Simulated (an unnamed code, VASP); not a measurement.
**GaP: VASP beside the unnamed code**

Wanted: the spread between two codes on one cell, functional and k mesh. The cell comes out of the VASP series on this material, whose earlier steps may have relaxed, scaled or displaced it; both programs get it as it stands.

Calculated with the unnamed code; plane waves, with VASP 6.6.1 beside it; relaxation of cell and atoms at r2SCAN.

## 1. Starting point

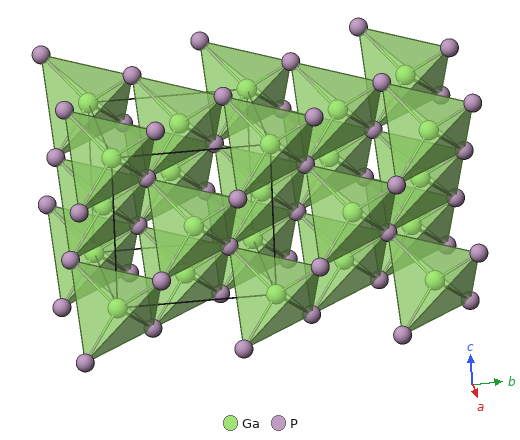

The starting structure, seen slightly off an axis (gallium green, phosphorus pink). 1×2×1 cells are drawn. This picture shows the conventional cell, with its axes. Some periodic images of atoms are drawn too.

Coordinates:

```cif
data_structure
_symmetry_space_group_name_H-M 'P 1'
_symmetry_Int_Tables_number 1
_cell_length_a 3.8525
_cell_length_b 3.8525
_cell_length_c 3.8525
_cell_angle_alpha 60.000
_cell_angle_beta 60.000
_cell_angle_gamma 60.000
_cell_volume 40.43
loop_
_atom_site_label
_atom_site_type_symbol
_atom_site_fract_x
_atom_site_fract_y
_atom_site_fract_z
_atom_site_occupancy
Ga1 Ga 0.00000 0.00000 0.00000 1
P2 P 0.75000 0.75000 0.75000 1
```

## 2. VASP: relaxation of cell and atoms, r2SCAN

The relaxed volume is the usual yardstick between codes: its relative difference is about their pressure difference at one cell divided by the bulk modulus.

Lines of VASP's logs that name or quote its potential files are left out.

File INCAR:

```
SYSTEM = GaP
PREC = Accurate
ENCUT = 450
EDIFF = 1E-06
NELM = 100
ISMEAR = 0
SIGMA = 0.03
LREAL = .FALSE.
ALGO = Normal
METAGGA = R2SCAN
LASPH = .TRUE.
NBANDS = 15
LORBIT = 11
LWAVE = .FALSE.
LCHARG = .FALSE.
KPAR = 4
IBRION = 2
NSW = 50
ISIF = 3
EDIFFG = -0.004
```

File POSCAR:

```
GaP
1.0
    0.0000000000      2.7241467265      2.7241467265
    2.7241467265      0.0000000000      2.7241467265
    2.7241467265      2.7241467265      0.0000000000
Ga P
1 1
Direct
    0.0000000000      0.0000000000      0.0000000000
    0.7500000000      0.7500000000      0.7500000000
```

File KPOINTS:

```
Automatic mesh
0
Gamma
8 8 8
0 0 0
```

The projector-augmented-wave data sets are Ga_d and P (PBE family, release 64).

On the command line:

```
> mpirun -np 4 vasp_std
```

Numbers of over 12 decimals in the logs are rounded to 6 here.

The program printed:

```text
[banner, memory and clock lines left out]
running    4 mpi-ranks, on    1 nodes
 distrk:  each k-point on    1 cores,    4 groups
 distr:  one band on    1 cores,    1 groups

 POSCAR found type information on POSCAR GaP
 POSCAR found :  2 types and       2 ions
|                                                                             |
|               ----> ADVICE to this user running VASP <----                  |
|                                                                             |
|     You enforced a specific xc type in the INCAR file but a different       |
|     [... a line on the potential file left out ...]
|     I HOPE YOU KNOW WHAT YOU ARE DOING!                                     |
|                                                                             |

 LDA part: xc-table for (None), standard interpolation
 POSCAR, INCAR and KPOINTS ok, starting setup
 FFT: planning ... GRIDC
 FFT: planning ... GRID_SOFT
 FFT: planning ... GRID
 WAVECAR not read
 entering main loop
       N       E                     dE             d eps       ncg     rms          rms(c)
DAV:   1     0.659470327437E+02    0.65947E+02   -0.85323E+03   886   0.166E+03
DAV:   2    -0.174328769956E+02   -0.83380E+02   -0.79843E+02   975   0.316E+02
DAV:   3    -0.236375734100E+02   -0.62047E+01   -0.61838E+01  1073   0.691E+01
DAV:   4    -0.237379319961E+02   -0.10036E+00   -0.10033E+00  1069   0.958E+00
DAV:   5    -0.237397797997E+02   -0.18478E-02   -0.18475E-02  1101   0.117E+00    0.484E+00
DAV:   6    -0.214656675603E+02    0.22741E+01   -0.60620E-01  1107   0.154E+01    0.312E+00
DAV:   7    -0.214573152901E+02    0.83523E-02   -0.21581E-01  1059   0.395E+00    0.167E+00
DAV:   8    -0.214617170483E+02   -0.44018E-02   -0.99505E-03  1052   0.821E-01    0.710E-01
DAV:   9    -0.214619921897E+02   -0.27514E-03   -0.19926E-03  1045   0.448E-01    0.761E-02
DAV:  10    -0.214619794425E+02    0.12747E-04   -0.15209E-04  1109   0.956E-02    0.366E-02
DAV:  11    -0.214619784697E+02    0.97287E-06   -0.20013E-05  1031   0.407E-02    0.606E-03
DAV:  12    -0.214619764075E+02    0.20621E-05   -0.17855E-06   995   0.114E-02    0.276E-03
DAV:  13    -0.214619771612E+02   -0.75365E-06   -0.31570E-07   603   0.866E-03
   1 F= -.21461977E+02 E0= -.21461977E+02  d E =-.214620E+02
 curvature:   0.00 expect dE= 0.000E+00 dE for cont linesearch  0.000E+00
 trial: gam= 0.00000 g(F)=  0.194E-44 g(S)=  0.187E-05 ort = 0.000E+00 (trialstep = 0.100E+01)
 search vector abs. value=  0.187E-05
 reached required accuracy - stopping structural energy minimisation
```

From OUTCAR (step 2):

```text
ion  position               nearest neighbor table
   1  0.000  0.000  0.000-   2 2.36   2 2.36   2 2.36   2 2.36
   2  0.750  0.750  0.750-   1 2.36   1 2.36   1 2.36   1 2.36

  LATTYP: Found a face centered cubic cell.
 ALAT       =     5.4482934530

 Subroutine GETGRP returns: Found 24 space group operations
 (whereof 24 operations were pure point group operations)

The static configuration has the point symmetry T_d .

 Found     29 irreducible k-points:

   k-points           NKPTS =     29   k-points in BZ     NKDIM =     29   number of bands    NBANDS=     15

   dimension x,y,z NGX =    28 NGY =   28 NGZ =   28
   dimension x,y,z NGXF=    56 NGYF=   56 NGZF=   56

   ENCUT  =  450.0 eV  33.07 Ry    5.75 a.u.   6.66  6.66  6.66*2*pi/ulx,y,z

   NELECT =      18.0000    total number of electrons

 k-points in reciprocal lattice and weights: Automatic mesh
   0.00000000  0.00000000  0.00000000       0.002
   0.12500000  0.00000000  0.00000000       0.016
   0.25000000  0.00000000  0.00000000       0.016
   0.37500000  0.00000000  0.00000000       0.016
   0.50000000  0.00000000  0.00000000       0.008
   0.12500000  0.12500000  0.00000000       0.012
   0.25000000  0.12500000  0.00000000       0.047
   0.37500000  0.12500000  0.00000000       0.047
   0.50000000  0.12500000  0.00000000       0.047
[...]
-0.37500000  0.50000000  0.12500000       0.023
  -0.25000000  0.50000000  0.25000000       0.012

 average (electrostatic) potential at core
       1 -70.1733       2 -86.4416

 E-fermi :   4.6317

 k-point     1 :       0.0000    0.0000    0.0000
  band No.  band energies     occupation
    ...
      5     -10.4029      2.00000
      6      -8.5566      2.00000
      7       4.4744      2.00000
      8       4.4744      2.00000
      9       4.4744      2.00000
     10       6.8292      0.00000
     11       8.6649      0.00000
     12       8.6650      0.00000
     13       8.6650      0.00000
     14      13.9430      0.00000
    ...

 k-point     2 :       0.1250    0.0000    0.0000
  band No.  band energies     occupation
    ...
      5     -10.4030      2.00000
      6      -8.3427      2.00000
      7       2.8489      2.00000
      8       4.2356      2.00000
      9       4.2357      2.00000
     10       7.3657      0.00000
     11       9.0319      0.00000
     12       9.0320      0.00000
     13       9.3413      0.00000
     14      14.1219      0.00000
    ...

 k-point     3 :       0.2500    0.0000    0.0000
  band No.  band energies     occupation
    ...
      5     -10.4016      2.00000
      6      -7.7393      2.00000
      7       0.5057      2.00000
      8       3.7830      2.00000
      9       3.7830      2.00000
     10       7.0210      0.00000
     11       9.5635      0.00000
     12       9.5635      0.00000
     13      11.3663      0.00000
     14      13.9478      0.00000
    ...

  Total       -0.0050837     -0.0050837     -0.0050837      0.0000000     -0.0000000     -0.0000000
  in kB       -0.2014509     -0.2014509     -0.2014509      0.0000000     -0.0000000     -0.0000000
  external PRESSURE =      -0.2014509 kB  Pullay stress =       0.0000000 kB

  energy-cutoff  :      450.00
  volume of cell :       40.43
      direct lattice vectors                 reciprocal lattice vectors
     0.000000000  2.724146726  2.724146726    -0.183543711  0.183543711  0.183543711
     2.724146726  0.000000000  2.724146726     0.183543711 -0.183543711  0.183543711
     2.724146726  2.724146726  0.000000000     0.183543711  0.183543711 -0.183543711

 POSITION                                       TOTAL-FORCE (eV/Angst)
 -----------------------------------------------------------------------------------
      0.00000      0.00000      0.00000         0.000000      0.000000     -0.000000
      4.08622      4.08622      4.08622        -0.000000     -0.000000      0.000000
 -----------------------------------------------------------------------------------
    total drift:                                0.000003      0.000003      0.000003

  FREE ENERGIE OF THE ION-ELECTRON SYSTEM (eV)
  ---------------------------------------------------
  free  energy   TOTEN  =       -21.4619771612 eV

  energy  without entropy=      -21.4619771612  energy(sigma->0) =      -21.46197716

 reached required accuracy - stopping structural energy minimisation

 total charge
# of ion       s       p       d       tot
------------------------------------------
    1        0.831   0.848  10.018  11.698
    2        1.009   1.542   0.000   2.551
--------------------------------------------------
tot          1.840   2.390  10.018  14.249

[... 3 further parts left out ...]
```

## 3. The unnamed code: relaxation of cell and atoms, r2SCAN

The unnamed code runs on its default PAW (the set named soft_2) files.

The same cell, functional, mesh and smearing now go to the unnamed code, which takes its cutoff from its data sets.

File input.yaml:

```yaml
crystal:
  lattice:
    - [0.0, 2.7241467265, 2.7241467265]
    - [2.7241467265, 0.0, 2.7241467265]
    - [2.7241467265, 2.7241467265, 0.0]
  atoms:
    - { symbol: Ga, position: [0.0, 0.0, 0.0] }
    - { symbol: P, position: [0.75, 0.75, 0.75] }
hamiltonian:
  xc: r2scan
  pseudopotentials: { kind: paw }
kpoints:
  mp_grid: { grid: [8, 8, 8] }
scf:
  occupations: { method: gaussian, width: 0.03 }
relax:
  f_tol: 0.01
  max_steps: 60
  cell: { stress_tol: 0.05 }
output:
  forces: true
  stress: true
  write_density: true
  write_potential: true
  elf: true
  volumetric_format: npy
```

On the command line:

```
> dft run input.yaml --threads 4 --pin off --max-ram 9216MiB --backend cpu --events-out ev --progress --plain --runs-dir out
```

The program printed:

```text
Engine: dft, x86_64-unknown-linux-gnu
Pseudopotentials: kind: paw
Pseudopotential: Ga, paw, valence charge 13, recommended cutoff 500 eV (meta_gga), Ga.paw
Pseudopotential: P, paw, valence charge 5, recommended cutoff 500 eV (meta_gga), P.paw
Functional definition: r2SCAN
  parameter k0 = 0.174
  parameter k1 = 0.065
  parameter a1 = 4.9479
  exchange = r2scan_x(k0 = k0, k1 = k1, a1 = a1)
  correlation = r2scan_c
Crystal: 2 atoms, lattice volume = 40.432 Å³
Basis set: ecut = 500 eV, 965 PW (Γ), exchange–correlation on 120×120×120 points (64 copies of the dense FFT grid, shifted against one another)
Bands: 13, of which v1, the nominal top of the filled ones, is band 9 counted from 1 (8 counted from 0)
Symmetry: 24 space group operations
Space group: F-43m (ITA 216), of the structure as read, at distance tolerance 3.4e-5 Å
k-points: 29 of 512 (time reversal used)
Non-local potential: Ga, projectors of the file, l = 0: 2, l = 1: 2, l = 2: 3, l = 3: 1
Non-local potential: P, projectors of the file, l = 0: 2, l = 1: 2, l = 2: 2
PAW form: soft (Blöchl's): semilocal exchange-correlation on the pseudo side does not see the compensation charge
PAW frozen core: Ga, regenerated for the run's functional (the file was generated under x = pbe(κ = 0.804, μ = 0.219515), c = pbe(β = 0.066725))
PAW frozen core: P, regenerated for the run's functional (the file was generated under x = pbe(κ = 0.804, μ = 0.219515), c = pbe(β = 0.066725))
PAW one-centre angular grid: Ga, 590 points (default); XC on 160 Gauss nodes
PAW one-centre angular grid: P, 302 points (default); XC on 160 Gauss nodes
Initial density: superposition of atomic densities (neutral atoms: chi_scale 0, normalization atom), corrected by the library's trained network
Initial wavefunctions: pseudopotential atomic-orbital guess
Functional: x = r2scan, c = r2scan; τ floored in thin density (d = 2e-4 eV/Å³)
SCF iter   1: F=—  HF=-4550.473597 eV  |F-HF|=—  |Δ(HF+E_count)|=         —  Δρ=8.77e-3  dr2=1.84e-2  dr2_τ=7.40e-3  ethr=1.77e-3  ⟨swp⟩=6.1  Hψ=2529  notcnv=0
preconditioner: auto → none  [insulator: Δε(μ)=1.826 eV  Ē_g=16.407 eV  σ=0.030 eV  W_gap=1.00  n_scr=14 (ndim 8)  ℏωp=24.8 eV  f_vac=0.013  D(μ)=0.00/eV (n_scr^D=0)  ε∞_Penn≈3.3]
SCF iter   2: F=—  HF=-4550.484159 eV  |F-HF|=—  |Δ(HF+E_count)|=   1.06e-2  Δρ=2.33e-3  dr2=3.10e-3  dr2_τ=9.74e-5  ethr=1.02e-4  ⟨swp⟩=3.0  Hψ=1075  notcnv=0
SCF iter   3: F=—  HF=-4550.482610 eV  |F-HF|=—  |Δ(HF+E_count)|=   1.55e-3  Δρ=1.71e-3  dr2=5.12e-4  dr2_τ=7.43e-6  ethr=1.72e-5  ⟨swp⟩=2.0  Hψ=754  notcnv=0
SCF iter   4: F=—  HF=-4550.482840 eV  |F-HF|=—  |Δ(HF+E_count)|=   2.30e-4  Δρ=2.46e-4  dr2=4.21e-5  dr2_τ=5.00e-7  ethr=2.85e-6  ⟨swp⟩=2.9  Hψ=634  notcnv=0
SCF iter   5: F=—  HF=-4550.482830 eV  |F-HF|=—  |Δ(HF+E_count)|=   9.21e-6  Δρ=8.51e-5  dr2=2.54e-6  dr2_τ=2.93e-8  ethr=2.34e-7  ⟨swp⟩=2.0  Hψ=468  notcnv=0
SCF iter   6: F=-4550.482830 eV  HF=-4550.482830 eV  |F-HF|=6.39e-8  |Δ(HF+E_count)|=   6.46e-7  Δρ=9.81e-6  dr2=3.85e-8  dr2_τ=3.48e-9  ethr=5.56e-10  ⟨swp⟩=9.8  Hψ=2858  notcnv=0
SCF 1 converged in 6 iterations: F = -4550.482830 eV  dr2 = 3.85e-8
  greatest PAW one-centre occupation: 0.993 electrons in one spin orbital (limit 2), on the Ga atom at site 0 (counted from 0), in its partial waves of l = 2
relax step   1: F+E_penalty+E_count = -4550.48282977 eV  Δ(F+E_penalty+E_count) = +0.000e0 eV  max|allowed force component| = 2.313e-16 eV/Å  Δτ_max = 0.0000 Å  P = +0.150 GPa  Ω = 40.432 Å³  (6 SCF iters, dr2 threshold 1.00e-7 eV, accepted)
[...]
relax step   2: F+E_penalty+E_count = -4550.48284587 eV  Δ(F+E_penalty+E_count) = -1.609e-5 eV  max|allowed force component| = 9.714e-17 eV/Å  Δτ_max = 0.0000 Å  P = +0.040 GPa  Ω = 40.482 Å³  energy of the carried Pulay correction = -1.390e-5 eV  (4 SCF iters, dr2 threshold 5.65e-8 eV, accepted)
[...]
relax step   3: F+E_penalty+E_count = -4550.48285464 eV  Δ(F+E_penalty+E_count) = -8.774e-6 eV  max|allowed force component| = 3.469e-17 eV/Å  Δτ_max = 0.0000 Å  P = +0.040 GPa  Ω = 40.482 Å³  stress off target by 4.00e-2 GPa  SCF on the basis re-selected at this cell (its energy is not comparable with the rows above)  (5 SCF iters)
basis re-selected at this cell: Δ(F+E_penalty+E_count) = -8.774e-6 eV, ΔP = +0.000 GPa vs the last step (what re-selecting the basis moved, of the pressure what is left beyond the Pulay correction that the steps carried, after the strain that the cell walked since its last selection, with what the two solves' SCF thresholds leave and, on support functions, any second-order correction that the steps lacked; it is no m [...]
SCF converged after 5 iterations
Free energy (F): -4550.482855 eV
Harris-Foulkes:  -4550.482855 eV  (|F-HF|=2.36e-10)
Internal energy: -4550.482855 eV  (E = F + TS)
E sigma→0 (E₀):  -4550.482855 eV
Fermi energy:    7.846364 eV
--- Per-component energies (eV) ---
  E_band       = -67.633560
  E_kinetic    = 185.480769
  E_local      = -2202.720428  (includes V_loc(G=0)·N_el)
  E_nonlocal   = 460.450765
  E_hartree    = 1020.494748
  E_xc         = -120.989779
  E_vxc        = -124.833977  (∫ρ·V_xc dr)
  E_paw        = -2579.824755  (= ΣΔE_a)
  E_vpaw       = -433.015617  (= ΣTr[D̂ρ^β])
  E_aug_tail   = -0.000042  (compensation charges beyond the density's cutoff)
  E_vtau       = 6.015516  (kinetic-family band-sum trace: ∫τ·v_τ [+ j·A + Jᵃ·Aᵃ] dr)
  E_ewald      = -1312.630220
  E_core_change = -0.743912  (= ΣΔE_core)
  E_smearing   = -0.000000  (= −TS)
  E_closure    = -0.000000  (closes the sum)
  Σ components = -4550.482855   (vs F -4550.482855, Δ=0.00e0)
--- Forces (eV/Å), atoms counted from 1 ---
  atom   1  Ga    -0.00000000    -0.00000000     0.00000000
  atom   2  P     -0.00000000     0.00000000    -0.00000000
  max |Σ_I F_I| component: 1.20e-16 eV/Å
--- Stress (GPa, compression-positive) ---
        0.040050      -0.000000      -0.000000
        0.000000       0.040050       0.000000
       -0.000000       0.000000       0.040050
  P = ⅓ Tr σ = 0.0400 GPa (0.400 kbar)
--- Band table (eV; the first three rows and the last of 29) ---
  k-point 0: bands = [... 5 lower, -6.1262, 6.8993, 6.8993, 6.8993, 9.2643, 11.0723, 11.0723, 11.0723]
  k-point 1: bands = [... 5 lower, -5.9126, 5.2751, 6.6603, 6.6603, 9.7925, 11.4385, 11.4385, 11.7582]
  k-point 2: bands = [... 5 lower, -5.3102, 2.9323, 6.2073, 6.2073, 9.4442, 11.9683, 11.9683, 13.7888]
  k-point 28: bands = [... 5 lower, -2.9348, 0.1605, 3.1870, 3.3567, 11.9323, 12.1943, 13.4407, 13.4830]
--- Relaxed structure (2 steps of the walk, 2 accepted, 1 SCFs on fresh bases) ---
  F+E_penalty+E_count = -4550.48285464 eV   max|allowed force component| = 3.469e-17 eV/Å   (the final SCF, on the basis selected at the relaxed cell)
  cell:  # Å, volume = 40.4822 Å³
    - [0, 2.725281, 2.725281]
    - [2.725281, 0, 2.725281]
    - [2.725281, 2.725281, 0]
  atoms:
    - { symbol: Ga, position: [0, 0, 0] }
    - { symbol: P, position: [0.75, 0.75, 0.75] }
```

Elapsed: 3.2 s, on 4 threads of Intel Xeon Platinum 8375C at 2.90GHz (Ice Lake), shared host; peak memory 0.54 GiB.

## 4. Comparison

Known differences besides the PAW data sets themselves: VASP keeps PBE cores, the unnamed code makes them for the functional; both relaxations stop at a tolerance, which leaves soft axes loose, and VASP keeps its plane-wave basis; the cutoff is 500 eV in the unnamed code and 450 eV in VASP; the unnamed code adds a Pulay correction to the stress that steers its cell, VASP none. Total energies have different zeros and are not compared.

The two programs side by side:

| quantity | unnamed code | VASP | difference |
| --- | --- | --- | --- |
| volume (Å³) | 40.48 | 40.43 | +0.12 % |
| edge a after relaxation, in the typed setting (Å) | 3.854 | 3.853 | +0.04 % |

The walks stopped with 0.04 GPa left in the unnamed code and -0.02 GPa in VASP; each walk ends within a tolerance, so the volume difference is uncertain by about these residues over the bulk modulus, most in soft cells.

## 5. Outcome

| Quantity | Value |
| --- | --- |
| difference in volume (relaxation of cell and atoms, r2SCAN) | 0.12 % |

**Reading.** The difference in volume is 0.12 % (relaxation of cell and atoms, r2SCAN), within the 1.2 % picked in this series as the mark of a large difference, as far as the stopping tolerances let one tell. Differences of this kind measure data sets and numerical settings, not the functional's error against experiment.

[Lines on the potential files, build, host, timing and source positions are cut from VASP's logs without a mark.]

[Logs are printed without paths, hosts, clocks, repeated set-up lines and the standing remarks that a program may print on its own settings, such as how far it seeks lower states.]

[Hosts, paths, dates, database ids (printed as entryN), source tags and the programs' standing remarks are cut or masked in the printed files.]
